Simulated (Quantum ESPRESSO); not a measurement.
Two runs for the Ti K edge of atom 2 in LaTiO3 (Pm-3m). Run A: Quantum ESPRESSO XSpectra, PBEsol, excited-electron core hole (neutral cell), 10-atom cell with 5.5 Å between holes, 6×6×6 k points, dipole transitions, Lorentzian half width 0.4 eV, without spin-orbit coupling. Run B differs in one choice.

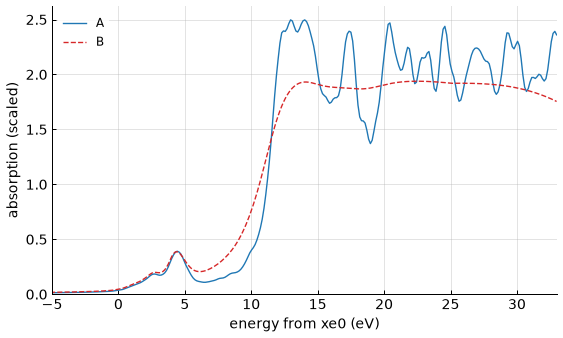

Energy from the energy zero of the input (xe0, at the border of filled and empty states); intensity scaled to a mean of 1 over the first 20 eV.

What was changed?
a) the broadening
b) the radius of the reconstruction
c) the volume of the cell
d) the plane-wave cutoff

(a): run B changes the broadening from Lorentzian half width 0.4 eV to Lorentzian half width 0.47 eV up to 4 eV, rising linearly to 4 eV at 25 eV. Against the first run the r.m.s. difference is 17 %. Another feature, at 22.4 eV (1.94), becomes the highest below 24 eV; the one at 13.0 eV (2.50) is now at 14.0 eV (1.93). Other settings could leave a like mark; this is the one that was changed.

Measured cost of this study's runs, whether or not they are used above (PBEsol, LaTiO3, cutoff 75 Ry), on shared hosts:

| program | run | atoms | k-mesh | core hole | hardware | wall time |
| --- | --- | --- | --- | --- | --- | --- |
| Quantum ESPRESSO's pw.x | SCF | 5 | 7×7×7 | – | 4 MPI ranks of Arm Neoverse V2 | 38 s |
| Quantum ESPRESSO's pw.x | SCF | 10 | 7×7×7 | XCH | 4 MPI ranks of Arm Neoverse V2 | 4.4 min |
| Quantum ESPRESSO's xspectra.x | absorption spectrum | 10 | 6×6×6 | XCH | 4 MPI ranks of Arm Neoverse V2 | 4.4 min |
| Quantum ESPRESSO's xspectra.x | a stored spectrum broadened anew | 10 | 6×6×6 | XCH | 1 thread of Arm Neoverse V2 | 3 s |

Each time is that of one step. Some steps read the files of earlier runs, which need not all be listed here.

[Hosts, paths, dates, database ids (printed as entryN), source tags and the programs' standing remarks are cut or masked in the printed files.]

[Lists of maxima count a maximum above −3 eV only where it reaches 4 % of the highest in the window and stands out from its surroundings by 2 % of it (1.5 % where it reaches 55 %); shoulders and weaker maxima are passed over, and of the rest the first, up to two pre-edge ones and the few strongest are named.]

[This study's Quantum ESPRESSO runs used version 7.5.]
